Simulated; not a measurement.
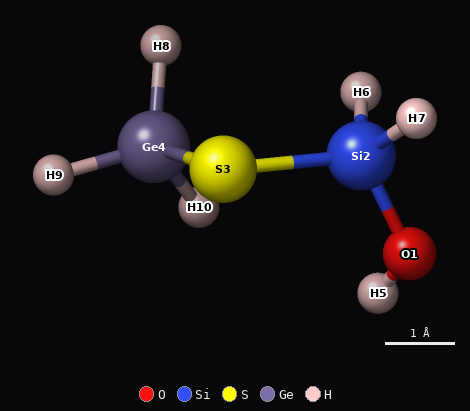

*The structure (ball-and-stick view, seen at a tilt; atoms are numbered from 1 in the order of the input). Sticks mark near contacts.*

## GeSiH$_{6}$SO: single-point calculation

GeSiH$_{6}$SO, computed with RKS revPBE0/cc-pVTZ-DK.

The geometry comes from this level: PBE0-D4/def2-TZVP.

## The program's output
```
Functional definition: revPBE0
  name "revPBE0"
  cite "Zhang & Yang, Phys. Rev. Lett. 80, 890 (1998) doi:10.1103/PhysRevLett.80.890"
  cite "Adamo & Barone, J. Chem. Phys. 110, 6158 (1999) doi:10.1063/1.478522"
  cite "Perdew, Burke & Ernzerhof, Phys. Rev. Lett. 77, 3865 (1996) doi:10.1103/PhysRevLett.77.3865"
  parameter a = 0.25
  parameter kappa = 1.245
  parameter beta = 0.06672455060314922
  exchange = (1 - a)*pbe_x(kappa = kappa, mu = beta*pi^2/3) + a*exact_x
  correlation = pbe_c(beta = beta)
1516 factors; their error is unknown
mean field evaluation 1: about -78008.7658 eV, gradient 5.2e1 eV
mean field evaluation 2: about -78001.6755 eV, gradient 8.1e1 eV
mean field evaluation 4: about -78012.8772 eV, gradient 2.9e0 eV
mean field evaluation 8: about -78012.8930 eV, gradient 3.0e-2 eV
mean field evaluation 16: about -78013.2009 eV, gradient 3.4e-5 eV
mean field -78013.20088265 eV, -2866.9322531906 hartree, gradient 3.4e-5 eV, S^2 0.000000; 0 other end points of the search recorded, 0 dependent functions left out
reference -78013.20092436 eV, -2866.9322547232 hartree; 38, 38 occupied and 187, 187 virtual orbitals, 1516 factors
Total energy: -78013.20092436 eV, -2866.9322547232 hartree
Relativity: scalar
```

This output came from the following input.

## Input
```yaml
crystal:
  periodic: [false, false, false]
  atoms:
    - {symbol: O, position_ang: [-1.007489, 1.566568, -1.515992]}
    - {symbol: Si, position_ang: [0.316807, 1.346055, -0.572111]}
    - {symbol: S, position_ang: [1.216026, -0.572584, -0.805665]}
    - {symbol: Ge, position_ang: [0.171638, -1.611305, 0.864266]}
    - {symbol: H, position_ang: [-1.700314, 0.905264, -1.480508]}
    - {symbol: H, position_ang: [-0.024658, 1.507739, 0.867416]}
    - {symbol: H, position_ang: [1.287696, 2.366450, -1.017430]}
    - {symbol: H, position_ang: [0.711559, -1.117370, 2.213343]}
    - {symbol: H, position_ang: [0.451594, -3.106599, 0.672795]}
    - {symbol: H, position_ang: [-1.339858, -1.335316, 0.776684]}
basis:
  gaussian: {orbitals: cc-pVTZ-DK}
hamiltonian: {xc: {name: revPBE0}}
```

Command:
```bash
dft run in.yaml --threads 4 --pin off --events-out ev --progress --plain --max-ram 10444MiB
```

## Key numbers

- outcome: converged
- total energy: −78013.2009 eV
- SCF solution under orbital rotations: stable
- hardware: 4 threads of INTEL XEON PLATINUM @ 2.30GHz, 23 GiB of memory available, shared host
- wall time: 1.8 s (CPU time 6.3 s)
- peak memory: 0.59 GiB

Hardware used: 4 threads of Intel Xeon Platinum 8581C. The machine was shared with other jobs. The program was a development build.
